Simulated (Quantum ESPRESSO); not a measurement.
# CsI: crystal structure

CsI (space group Pm3̄m, No. 221); a = 4.508 Å. This is the relaxed structure, by PBEsol in Quantum ESPRESSO.

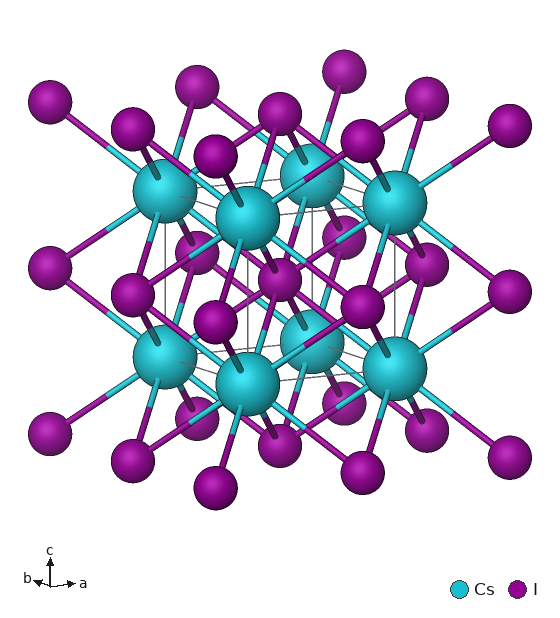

Thin lines mark the conventional cell. Atoms beyond the cell are drawn where they complete the neighbours of those inside.

## Exercises

1. How many I atoms surround each Cs, and how are they arranged?
2. And seen from I: to which atoms is it bound?
3. Which formula do these two numbers give?

## Answers

1. Eight I, at the corners of a regular cube, 3.90 Å away.
2. To eight Cs.
3. Each Cs has 8 bonds to I and each I has 8 to Cs, so there is 8/8 = 1 I for each Cs: CsI.

Run time: 23 s on 4 MPI ranks of Arm Neoverse V2, shared host (Quantum ESPRESSO's pw.x, cell relaxation, PBEsol, CsI, 2 atoms, k-mesh 4×4×4, cutoff 952.4 eV).

[This study's Quantum ESPRESSO runs used version 7.5.]
